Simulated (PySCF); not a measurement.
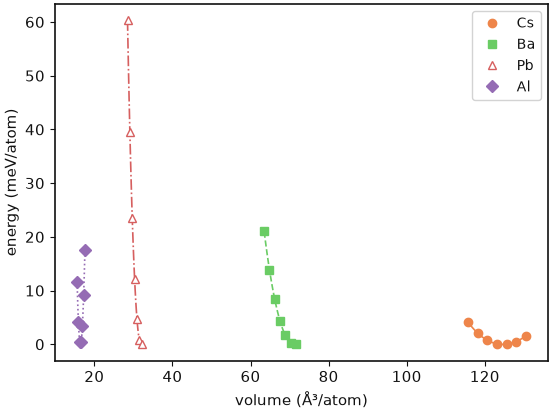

The figure shows the energy against volume, with one curve for each element, for Al, Ba, Cs and Pb (all in space group Fm-3m (No. 225)).

Calculation (PySCF 2.14.0): periodic DFT in Gaussian orbitals, no spin polarisation; energies at scaled volumes of the given cell, shape and fractions fixed, counted from the fit's minimum, third-order Birch-Murnaghan fit. Level: PBE.

occupations Fermi–Dirac; smearing width 0.05 eV; potentials DZVP MOLOPT SR/GTH PBE.

Settings that differ: Cs: density cutoff 50 Ha, k mesh 6×6×6; Ba: density cutoff 50 Ha, k mesh 7×7×7; Pb: density cutoff 58 Ha, k mesh 9×9×9; Al: density cutoff 50 Ha, k mesh 12×12×12.

Tabulate the plotted points.

Cs:
```csv
volume (Å³/atom),energy (meV/atom)
115.7,4.08
118.2,2.07
120.6,0.76
123.1,0.11
125.6,0.06
128.0,0.51
130.5,1.53
```

Ba:
```csv
volume (Å³/atom),energy (meV/atom)
63.51,21.03
64.86,13.92
66.21,8.37
67.56,4.30
68.91,1.64
70.27,0.30
71.62,0.04
```

Pb:
```csv
volume (Å³/atom),energy (meV/atom)
28.50,60.28
29.11,39.45
29.72,23.56
30.32,12.13
30.93,4.70
31.54,0.83
32.14,0.09
```

Al:
```csv
volume (Å³/atom),energy (meV/atom)
15.61,11.51
15.94,4.07
16.27,0.47
16.60,0.35
16.93,3.35
17.27,9.18
17.60,17.52
```

Limits of the calculation: spin-orbit coupling left out, heavy elements (Pb).

Run times: 4 timed runs behind this needed 6.3 to 13 min of wall time each, on 2 threads of Arm Neoverse V1 or Arm Neoverse V2. The hosts were shared with other jobs.
